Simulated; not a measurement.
**C₆H₄Se₄: single points with varied inputs**

How do the results and run time of C₆H₄Se₄ respond when the settings are drawn wide?

Program: an electronic-structure code, Gaussian basis. Level of theory: the settings change from run to run. These are calculated values, not measurements.

**1. The relaxed structure**

An earlier PBE0-D4 in a triple-zeta def2 set relaxation fixed the geometry.

SMILES `C1=C[Se]C(=C2[Se]C=C[Se]2)[Se]1`, 14 atoms, charge 0, spin multiplicity 1.

Atoms are counted from 1 here; the program's logs count them from 0.

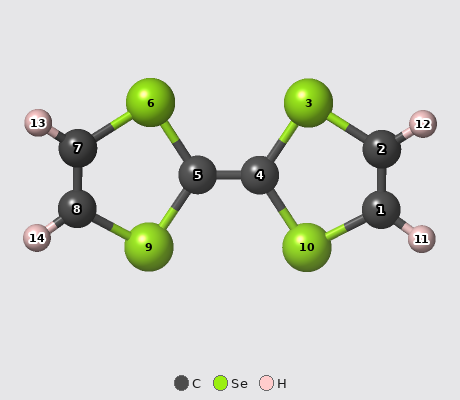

The geometry (carbon dark grey, selenium green, hydrogen pink); atoms are numbered from 1 in the order of the file.

**2. LC-wPBE/aug-cc-pVTZ**

Set apart from the defaults: charge +1, multiplicity 2, density fitting with cc-pVTZ-jkfit, relativity set to scalar.

File in.yaml:

```yaml
crystal:
  periodic: [false, false, false]
  atoms:
    - {symbol: C, position_ang: [2.511147, -0.779135, -2.075202]}
    - {symbol: C, position_ang: [3.173040, -0.460483, -0.969104]}
    - {symbol: Se, position_ang: [2.273106, 0.430042, 0.421580]}
    - {symbol: C, position_ang: [0.583779, 0.202455, -0.407684]}
    - {symbol: C, position_ang: [-0.576210, 0.405068, 0.228096]}
    - {symbol: Se, position_ang: [-0.682708, 0.946621, 2.041574]}
    - {symbol: C, position_ang: [-2.514235, 0.532942, 2.147996]}
    - {symbol: C, position_ang: [-3.176091, 0.214047, 1.041955]}
    - {symbol: Se, position_ang: [-2.265436, 0.184541, -0.603272]}
    - {symbol: Se, position_ang: [0.690425, -0.331979, -2.223266]}
    - {symbol: H, position_ang: [2.965334, -1.268311, -2.927568]}
    - {symbol: H, position_ang: [4.226443, -0.661117, -0.820165]}
    - {symbol: H, position_ang: [-2.973780, 0.596388, 3.126205]}
    - {symbol: H, position_ang: [-4.234804, -0.011102, 1.018876]}
basis:
  gaussian: {orbitals: aug-cc-pVTZ, fitting: {mean_field: cc-pVTZ-jkfit}}
total_charge: 1
magnetization: {spin_polarized: true, initial_magnetization: 1}
hamiltonian: {xc: {name: LC-wPBE}, pseudopotentials: {relativity: scalar}}
output: {forces: true}
```

The run is started by

```console
$ dft run in.yaml --threads 4 --pin off --events-out ev --progress --plain --max-ram 46080MiB --backend cuda --devices 0, --max-vram 37GiB
```

Output (excerpt; [...] marks lines left out):

```text
Functional definition: LC-wPBE
  name "LC-wPBE"
  cite "Vydrov & Scuseria, J. Chem. Phys. 125, 234109 (2006) doi:10.1063/1.2409292"
  cite "Heyd & Scuseria, J. Chem. Phys. 120, 7274 (2004) doi:10.1063/1.1668634"
  cite "Ernzerhof & Perdew, J. Chem. Phys. 109, 3313 (1998) doi:10.1063/1.476928"
  cite "Perdew, Burke & Ernzerhof, Phys. Rev. Lett. 77, 3865 (1996) doi:10.1103/PhysRevLett.77.3865"
  parent pbe
[...]
1422 factors; integrals over basis functions are off by at most 7.1e-1 eV
1422 factors; integrals over basis functions are off by at most 1.1e-2 eV
[...]
mean field -270036.78010468 eV, -9923.6686313436 hartree, gradient 5.0e-5 eV, S^2 0.775489; 2 other end points of the search recorded, 0 dependent functions left out
[...]
reference -270036.78010471 eV, -9923.6686313445 hartree; 88, 87 occupied and 516, 517 virtual orbitals, 1422 factors
Total energy: -270036.78010471 eV, -9923.6686313445 hartree
Relativity: scalar
Atom 0 at     2.511147    -0.779135    -2.075202 Å, force    -1.097811     0.638849     0.396540 eV/Å
Atom 1 at     3.173040    -0.460483    -0.969104 Å, force    -1.034759     0.670080     0.502095 eV/Å
Atom 2 at     2.273106     0.430042     0.421580 Å, force    -1.079938    -1.243501    -1.921154 eV/Å
Atom 3 at     0.583779     0.202455    -0.407684 Å, force     2.728664    -0.218888    -1.569806 eV/Å
Atom 4 at    -0.576210     0.405068     0.228096 Å, force    -2.721169     0.735779     1.416424 eV/Å
Atom 5 at    -0.682708     0.946621     2.041574 Å, force    -1.366066    -1.194403    -1.764713 eV/Å
Atom 6 at    -2.514235     0.532942     2.147996 Å, force     1.109629     0.294277    -0.672103 eV/Å
Atom 7 at    -3.176091     0.214047     1.041955 Å, force     1.045360     0.265942    -0.778980 eV/Å
Atom 8 at    -2.265436     0.184541    -0.603272 Å, force     1.064447    -0.025153     2.296454 eV/Å
Atom 9 at     0.690425    -0.331979    -2.223266 Å, force     1.349768    -0.073562     2.139428 eV/Å
Atom 10 at     2.965334    -1.268311    -2.927568 Å, force     0.012080     0.088559     0.161405 eV/Å
Atom 11 at     4.226443    -0.661117    -0.820165 Å, force    -0.149052     0.010667    -0.107820 eV/Å
Atom 12 at    -2.973780     0.596388     3.126205 Å, force    -0.011127    -0.013130    -0.183582 eV/Å
Atom 13 at    -4.234804    -0.011102     1.018876 Å, force     0.149973     0.064484     0.085812 eV/Å
Dipole moment:    -0.001857    -0.157259     0.046419 e Å
```

Run time: 11 s. Hardware: 1 × H100 (card shared with other runs) with 4 threads of AMD EPYC 7R13, shared host.

Largest force 3.156 eV/Å, ⟨S²⟩ 0.775.

**3. PBE-QIDH/6-31G***

This run has unrestricted orbitals.

in.yaml: that of step 2 with these lines changed.

```diff
@@ -18,6 +18,5 @@
 basis:
-  gaussian: {orbitals: aug-cc-pVTZ, fitting: {mean_field: cc-pVTZ-jkfit}}
-total_charge: 1
-magnetization: {spin_polarized: true, initial_magnetization: 1}
-hamiltonian: {xc: {name: LC-wPBE}, pseudopotentials: {relativity: scalar}}
+  gaussian: {orbitals: "6-31G*"}
+magnetization: {spin_polarized: true, initial_magnetization: 0}
+hamiltonian: {xc: {name: PBE-QIDH}}
 output: {forces: true}
```

The run is started by

```console
$ dft run in.yaml --threads 4 --pin off --events-out ev --progress --plain --max-ram 46080MiB --backend cpu
```

Output (excerpt; [...] marks lines left out):

```text
Functional definition: PBE-QIDH
  name "PBE-QIDH"
  cite "Brémond, Sancho-García, Pérez-Jiménez & Adamo, J. Chem. Phys. 141, 031101 (2014) doi:10.1063/1.4890314"
  cite "Perdew, Burke & Ernzerhof, Phys. Rev. Lett. 77, 3865 (1996) doi:10.1103/PhysRevLett.77.3865"
[...]
2309 factors; integrals over basis functions are off by at most 9.5e-4 eV
[...]
mean field -267556.43207827 eV, -9832.5175226130 hartree, gradient 6.8e-6 eV, S^2 0.000000; 6 other end points of the search recorded, 0 dependent functions left out
42 core orbitals not correlated: weight in the atoms' cores, before any rotation towards them, 1.000 or more for the frozen orbitals, at most 0.000 for the correlated occupied ones
reference -267556.43209033 eV, -9832.5175230564 hartree; 46, 46 occupied and 150, 150 virtual orbitals, 2309 factors
second order -56.66722162 eV of doubles, -0.00000000 eV of singles
[...]
Atom 4 at    -0.576210     0.405068     0.228096 Å, force    -0.150238     0.021541     0.083691 eV/Å
Atom 5 at    -0.682708     0.946621     2.041574 Å, force     0.012194     0.027333     0.071183 eV/Å
Atom 6 at    -2.514235     0.532942     2.147996 Å, force     0.067857     0.058597     0.239865 eV/Å
Atom 7 at    -3.176091     0.214047     1.041955 Å, force    -0.179249    -0.058967    -0.173057 eV/Å
Atom 8 at    -2.265436     0.184541    -0.603272 Å, force    -0.059396    -0.007791    -0.048792 eV/Å
Atom 9 at     0.690425    -0.331979    -2.223266 Å, force    -0.012637    -0.015536    -0.074959 eV/Å
Atom 10 at     2.965334    -1.268311    -2.927568 Å, force    -0.028648     0.022673     0.050674 eV/Å
Atom 11 at     4.226443    -0.661117    -0.820165 Å, force    -0.061791     0.006521    -0.004760 eV/Å
Atom 12 at    -2.973780     0.596388     3.126205 Å, force     0.028831    -0.009234    -0.054519 eV/Å
Atom 13 at    -4.234804    -0.011102     1.018876 Å, force     0.061948     0.006845     0.000978 eV/Å
Dipole moment:    -0.002134    -0.175019     0.051696 e Å
```

Wall time 99 s (4 threads of AMD EPYC 7R13, shared host); peak memory 2.5 GiB.

Largest force 0.256 eV/Å, dipole 0.88 D, ⟨S²⟩ 0.000.

**4. SVWN5/cc-pVTZ**

Options: charge +1, multiplicity 2.

in.yaml: that of step 3 with these lines changed.

```diff
@@ -18,5 +18,6 @@
 basis:
-  gaussian: {orbitals: "6-31G*"}
-magnetization: {spin_polarized: true, initial_magnetization: 0}
-hamiltonian: {xc: {name: PBE-QIDH}}
+  gaussian: {orbitals: cc-pVTZ}
+total_charge: 1
+magnetization: {spin_polarized: true, initial_magnetization: 1}
+hamiltonian: {xc: {name: SVWN5}}
 output: {forces: true}
```

The run is started by

```console
$ dft run in.yaml --threads 4 --pin off --events-out ev --progress --plain --max-ram 46080MiB --backend cuda --devices 0, --max-vram 37GiB
```

Output (excerpt; [...] marks lines left out):

```text
Functional definition: SVWN5
  name "SVWN5"
  cite "Dirac, Proc. Camb. Phil. Soc. 26, 376 (1930) doi:10.1017/S0305004100016108"
  cite "Slater, Phys. Rev. 81, 385 (1951) doi:10.1103/PhysRev.81.385"
  cite "Vosko, Wilk & Nusair, Can. J. Phys. 58, 1200 (1980) doi:10.1139/p80-159"
[...]
2744 factors; their error is unknown
[...]
mean field -267257.32984935 eV, -9821.5257184391 hartree, gradient 4.1e-5 eV, S^2 0.750498; 1 other end points of the search recorded, 0 dependent functions left out
[...]
reference -267257.32989466 eV, -9821.5257201043 hartree; 88, 87 occupied and 320, 321 virtual orbitals, 2744 factors
Total energy: -267257.32989466 eV, -9821.5257201043 hartree
Atom 0 at     2.511147    -0.779135    -2.075202 Å, force    -0.798737     0.273457    -0.111862 eV/Å
Atom 1 at     3.173040    -0.460483    -0.969104 Å, force    -0.374707     0.478188     0.597160 eV/Å
[...]
Atom 4 at    -0.576210     0.405068     0.228096 Å, force    -1.921512     0.569964     0.985685 eV/Å
Atom 5 at    -0.682708     0.946621     2.041574 Å, force    -0.443747    -0.512537    -0.494080 eV/Å
Atom 6 at    -2.514235     0.532942     2.147996 Å, force     0.805668     0.271426    -0.048926 eV/Å
Atom 7 at    -3.176091     0.214047     1.041955 Å, force     0.380759     0.068318    -0.758890 eV/Å
Atom 8 at    -2.265436     0.184541    -0.603272 Å, force     0.309883    -0.150368     0.764965 eV/Å
Atom 9 at     0.690425    -0.331979    -2.223266 Å, force     0.434715    -0.171352     0.696080 eV/Å
Atom 10 at     2.965334    -1.268311    -2.927568 Å, force     0.110311    -0.149527    -0.327015 eV/Å
Atom 11 at     4.226443    -0.661117    -0.820165 Å, force     0.362984    -0.028062     0.095147 eV/Å
Atom 12 at    -2.973780     0.596388     3.126205 Å, force    -0.111498     0.054910     0.355107 eV/Å
Atom 13 at    -4.234804    -0.011102     1.018876 Å, force    -0.364166    -0.066715    -0.066990 eV/Å
Dipole moment:    -0.001958    -0.161492     0.047693 e Å
```

Wall time 7 s (1 × H100 (card shared with other runs) with 4 threads of AMD EPYC 7R13, shared host).

Largest force 2.234 eV/Å, ⟨S²⟩ 0.750.

**5. B97M-V/aug-cc-pVDZ**

This run has charge +1, multiplicity 2, a point charge of 0.50 e beside it, the search for lower states set to full.

in.yaml: that of step 4 with these lines changed.

```diff
@@ -18,6 +18,7 @@
 basis:
-  gaussian: {orbitals: cc-pVTZ}
+  gaussian: {orbitals: aug-cc-pVDZ, point_charges: [{charge: 0.50, position_ang: [6.778, -0.522, -0.180]}]}
 total_charge: 1
 magnetization: {spin_polarized: true, initial_magnetization: 1}
-hamiltonian: {xc: {name: SVWN5}}
+hamiltonian: {xc: {name: B97M-V}}
+scf: {lower_state_search: full}
 output: {forces: true}
```

Launched as before.

Output (excerpt; [...] marks lines left out):

```text
Functional definition: B97M-V
  name "B97M-V"
  cite "Mardirossian & Head-Gordon, J. Chem. Phys. 142, 074111 (2015) doi:10.1063/1.4907719"
  cite "Becke, J. Chem. Phys. 107, 8554 (1997) doi:10.1063/1.475007"
  cite "Vydrov & Van Voorhis, J. Chem. Phys. 133, 244103 (2010) doi:10.1063/1.3521275"
  # Of w^i u^j: cxij and so on, Table III.
[...]
  gx(w, u) = cx00 + cx01*u + cx02*u^2 + (cx10 + cx11*u)*w
  gss(w, u) = css00 + css02*u^2 + css10*w + (css32*w^3 + css42*w^4)*u^2
  gos(w, u) = cos00 + cos01*u + cos03*u^3 + cos10*w + cos32*w^3*u^2
[...]
      + integral(e_c_pw_mod_opposite_spin*gos(b97_w_opposite, b97_u_opposite)) + vv10(b, c)
3368 factors; their error is unknown
[...]
mean field -267626.26472935 eV, -9835.0838252059 hartree, gradient 8.6e-5 eV, S^2 0.752799; 3 other end points of the search recorded, 0 dependent functions left out
[...]
Atom 4 at    -0.576210     0.405068     0.228096 Å, force    -2.193555     0.626087     1.155202 eV/Å
Atom 5 at    -0.682708     0.946621     2.041574 Å, force    -0.357263    -0.414481    -0.255779 eV/Å
Atom 6 at    -2.514235     0.532942     2.147996 Å, force     0.771475     0.399087     0.674985 eV/Å
Atom 7 at    -3.176091     0.214047     1.041955 Å, force    -0.249693    -0.095640    -1.066302 eV/Å
Atom 8 at    -2.265436     0.184541    -0.603272 Å, force     0.132766    -0.184290     0.548780 eV/Å
Atom 9 at     0.690425    -0.331979    -2.223266 Å, force     0.317722    -0.193526     0.371323 eV/Å
Atom 10 at     2.965334    -1.268311    -2.927568 Å, force    -0.001472    -0.039731    -0.111943 eV/Å
Atom 11 at     4.226443    -0.661117    -0.820165 Å, force     0.019830    -0.042608    -0.012947 eV/Å
Atom 12 at    -2.973780     0.596388     3.126205 Å, force    -0.019483     0.033239     0.107288 eV/Å
Atom 13 at    -4.234804    -0.011102     1.018876 Å, force    -0.107432    -0.009455    -0.039377 eV/Å
Dipole moment:    -0.520813    -0.111314     0.105620 e Å
```

Run time: 23 s. Hardware: 1 × H100 (card shared with other runs) with 4 threads of AMD EPYC 7R13, shared host.

Largest force 2.557 eV/Å, ⟨S²⟩ 0.753.

**6. wPBEh/ANO-RCC-VTZP**

Options: charge +1, multiplicity 2, restricted open-shell orbitals, a grid of angular degree 47, high accuracy, the search for lower states set to off.

in.yaml: that of step 5 with these lines changed.

```diff
@@ -18,7 +18,7 @@
 basis:
-  gaussian: {orbitals: aug-cc-pVDZ, point_charges: [{charge: 0.50, position_ang: [6.778, -0.522, -0.180]}]}
+  gaussian: {orbitals: ANO-RCC-VTZP, final_grid: {core_spheres: 20, valence_spheres: 16, degree: 47}}
 total_charge: 1
-magnetization: {spin_polarized: true, initial_magnetization: 1}
-hamiltonian: {xc: {name: B97M-V}}
-scf: {lower_state_search: full}
-output: {forces: true}
+magnetization: {spin_polarized: false, initial_magnetization: 1}
+hamiltonian: {xc: {name: wPBEh}}
+accuracy: high
+scf: {lower_state_search: off}
```

The command is unchanged.

Output (excerpt; [...] marks lines left out):

```text
Functional definition: wPBEh
  name "wPBEh"
  cite "Heyd, Scuseria & Ernzerhof, J. Chem. Phys. 118, 8207 (2003) doi:10.1063/1.1564060"
  cite "Krukau, Vydrov, Izmaylov & Scuseria, J. Chem. Phys. 125, 224106 (2006) doi:10.1063/1.2404663"
  cite "Heyd & Scuseria, J. Chem. Phys. 120, 7274 (2004) doi:10.1063/1.1668634"
  cite "Ernzerhof & Perdew, J. Chem. Phys. 109, 3313 (1998) doi:10.1063/1.476928"
  cite "Perdew, Burke & Ernzerhof, Phys. Rev. Lett. 77, 3865 (1996) doi:10.1103/PhysRevLett.77.3865"
  parent pbe
[...]
7747 factors; integrals over basis functions are off by at most 4.6e-9 eV
228 factors; integrals over basis functions are off by at most 1.1e-9 eV
[...]
mean field -270729.58920454 eV, -9949.1288961604 hartree, gradient 1.0e-8 eV, S^2 0.750000; 0 other end points of the search recorded, 0 dependent functions left out
reference -270729.58921182 eV, -9949.1288964277 hartree; 88, 87 occupied and 320, 321 virtual orbitals, 7747 factors
Total energy: -270729.58921182 eV, -9949.1288964277 hartree
Relativity: scalar
Checks for a lower state left out: stability, starts, cluster_reference, orbital_swaps, neighbouring_geometries, increment
```

Wall time 2.4 min (1 × H100 (card shared with other runs) with 4 threads of AMD EPYC 7R13, shared host); peak host memory 2.7 GiB.

**7. PBE-QIDH/def2-mTZVPP**

Set apart from the defaults: charge +1, multiplicity 2, a point charge of 2.00 e beside it.

in.yaml: that of step 6 with these lines changed.

```diff
@@ -18,7 +18,6 @@
 basis:
-  gaussian: {orbitals: ANO-RCC-VTZP, final_grid: {core_spheres: 20, valence_spheres: 16, degree: 47}}
+  gaussian: {orbitals: def2-mTZVPP, point_charges: [{charge: 2.00, position_ang: [8.629, 0.680, -0.104]}]}
 total_charge: 1
-magnetization: {spin_polarized: false, initial_magnetization: 1}
-hamiltonian: {xc: {name: wPBEh}}
-accuracy: high
-scf: {lower_state_search: off}
+magnetization: {spin_polarized: true, initial_magnetization: 1}
+hamiltonian: {xc: {name: PBE-QIDH}}
+output: {forces: true}
```

Launched as before.

Output (excerpt; [...] marks lines left out):

```text
Functional definition: PBE-QIDH
  name "PBE-QIDH"
  cite "Brémond, Sancho-García, Pérez-Jiménez & Adamo, J. Chem. Phys. 141, 031101 (2014) doi:10.1063/1.4890314"
  cite "Perdew, Burke & Ernzerhof, Phys. Rev. Lett. 77, 3865 (1996) doi:10.1103/PhysRevLett.77.3865"
[...]
2552 factors; integrals over basis functions are off by at most 7.9e-4 eV
[...]
mean field -267580.27435111 eV, -9833.3937099792 hartree, gradient 9.0e-6 eV, S^2 0.782781; 4 other end points of the search recorded, 0 dependent functions left out
42 core orbitals not correlated: weight in the atoms' cores, before any rotation towards them, 1.000 or more for the frozen orbitals, at most 0.000 for the correlated occupied ones
reference -267580.27436519 eV, -9833.3937104965 hartree; 46, 45 occupied and 190, 191 virtual orbitals, 2552 factors
second order -53.13246290 eV of doubles, -0.00000000 eV of singles
[...]
Atom 4 at    -0.576210     0.405068     0.228096 Å, force    -2.213973     0.678168     1.186800 eV/Å
Atom 5 at    -0.682708     0.946621     2.041574 Å, force    -0.518802    -0.591089    -0.545047 eV/Å
Atom 6 at    -2.514235     0.532942     2.147996 Å, force     0.615072     0.324776     0.392290 eV/Å
Atom 7 at    -3.176091     0.214047     1.041955 Å, force    -0.025203    -0.002697    -0.804688 eV/Å
Atom 8 at    -2.265436     0.184541    -0.603272 Å, force     0.306198    -0.195129     0.813459 eV/Å
Atom 9 at     0.690425    -0.331979    -2.223266 Å, force     0.393575    -0.159583     0.650328 eV/Å
Atom 10 at     2.965334    -1.268311    -2.927568 Å, force    -0.117817     0.028889     0.056307 eV/Å
Atom 11 at     4.226443    -0.661117    -0.820165 Å, force    -0.214877    -0.078945    -0.031160 eV/Å
Atom 12 at    -2.973780     0.596388     3.126205 Å, force     0.059404     0.027898    -0.065238 eV/Å
Atom 13 at    -4.234804    -0.011102     1.018876 Å, force     0.070887     0.034062    -0.035081 eV/Å
Dipole moment:    -1.030439    -0.137731     0.149004 e Å
```

Wall time 26 s (1 × H100 (card shared with other runs) with 4 threads of AMD EPYC 7R13, shared host); peak host memory 2.9 GiB.

Largest force 2.602 eV/Å, ⟨S²⟩ 0.783.

**8. B97/cc-pVDZ**

Options: density fitting with cc-pVTZ-jkfit.

in.yaml: that of step 7 with these lines changed.

```diff
@@ -18,6 +18,4 @@
 basis:
-  gaussian: {orbitals: def2-mTZVPP, point_charges: [{charge: 2.00, position_ang: [8.629, 0.680, -0.104]}]}
-total_charge: 1
-magnetization: {spin_polarized: true, initial_magnetization: 1}
-hamiltonian: {xc: {name: PBE-QIDH}}
+  gaussian: {orbitals: cc-pVDZ, fitting: {mean_field: cc-pVTZ-jkfit}}
+hamiltonian: {xc: {name: B97}}
 output: {forces: true}
```

The run is started by

```console
$ dft run in.yaml --threads 4 --pin off --events-out ev --progress --plain --max-ram 46080MiB --backend cpu
```

Output (excerpt; [...] marks lines left out):

```text
Functional definition: B97
  name "B97"
  cite "Becke, J. Chem. Phys. 107, 8554 (1997) doi:10.1063/1.475007"
[...]
      + integral(e_c_pw_opposite_spin*poly(b97_u_opposite, cos0, cos1, cos2))
1422 factors; integrals over basis functions are off by at most 3.5e-2 eV
[...]
mean field -267665.89669588 eV, -9836.5402731125 hartree, gradient 5.0e-5 eV, S^2 0.000000; 0 other end points of the search recorded, 0 dependent functions left out
[...]
reference -267665.89672297 eV, -9836.5402741079 hartree; 88, 88 occupied and 124, 124 virtual orbitals, 1422 factors
Total energy: -267665.89672297 eV, -9836.5402741079 hartree
Atom 0 at     2.511147    -0.779135    -2.075202 Å, force    -0.192438    -0.178777    -0.493048 eV/Å
Atom 1 at     3.173040    -0.460483    -0.969104 Å, force     0.355020     0.085392     0.422319 eV/Å
[...]
Atom 4 at    -0.576210     0.405068     0.228096 Å, force    -0.419608     0.079865     0.228076 eV/Å
Atom 5 at    -0.682708     0.946621     2.041574 Å, force     0.377975     0.280341     0.568314 eV/Å
Atom 6 at    -2.514235     0.532942     2.147996 Å, force     0.191887     0.113351     0.512831 eV/Å
Atom 7 at    -3.176091     0.214047     1.041955 Å, force    -0.356626    -0.149563    -0.403760 eV/Å
Atom 8 at    -2.265436     0.184541    -0.603272 Å, force    -0.348805    -0.070216    -0.646531 eV/Å
Atom 9 at     0.690425    -0.331979    -2.223266 Å, force    -0.375847    -0.065203    -0.632176 eV/Å
Atom 10 at     2.965334    -1.268311    -2.927568 Å, force     0.163227    -0.177836    -0.307509 eV/Å
Atom 11 at     4.226443    -0.661117    -0.820165 Å, force     0.380179    -0.073561     0.054956 eV/Å
Atom 12 at    -2.973780     0.596388     3.126205 Å, force    -0.165188     0.021701     0.353792 eV/Å
Atom 13 at    -4.234804    -0.011102     1.018876 Å, force    -0.382134    -0.082676    -0.008614 eV/Å
Dipole moment:    -0.001503    -0.124320     0.036709 e Å
```

Wall time 11 s (4 threads of AMD EPYC 7R13, shared host).

Largest force 0.739 eV/Å, dipole 0.62 D.

(Part 1 of 2 ends here.)
